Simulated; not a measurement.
# Light absorbed by a sheet of HfS₂

A sheet of HfS₂, a = 3.652 Å in the plane. Its cell was built from a single layer of TiS₂, with all Ti replaced by Hf. The run used PBEsol, for independent particles, on a mesh of 16 × 16 × 1 k-points, with Gaussian lines of 0.17 eV full width. The curve is for a free sheet in a vacuum, with light falling on it at a right angle.

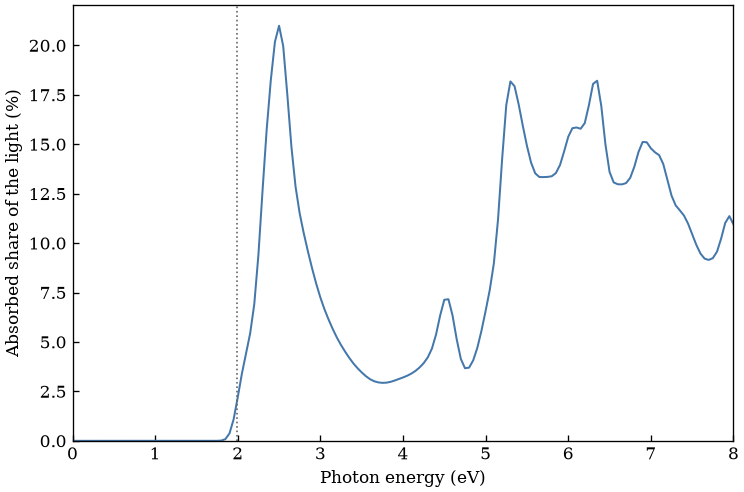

The dotted line marks the smallest vertical gap on the mesh, 1.99 eV. In the range drawn absorption is strongest at 2.5 eV, where the sheet takes up 21.0 % of the light. At 3 eV it absorbs 7.2 %.

The attraction between electron and hole, which binds excitons especially strongly in sheets, is left out. Local fields are left out too. The smallest gap of all, 1.22 eV on the mesh, is indirect; the weak absorption that sets in there needs phonons and is missing here. PBEsol as a rule gives too small a gap, while the missing spin–orbit coupling, sizeable for Hf, as a rule widens it.

Unless a measurement is named, the values are calculated.

Run time: 16 s on 4 threads of AMD EPYC 9R45 (Zen 5), shared host (SCF and optical response, PBEsol, HfS2, 3 atoms, k-mesh 8×8×1, cutoff 420 eV, dense mesh 16×16×1).
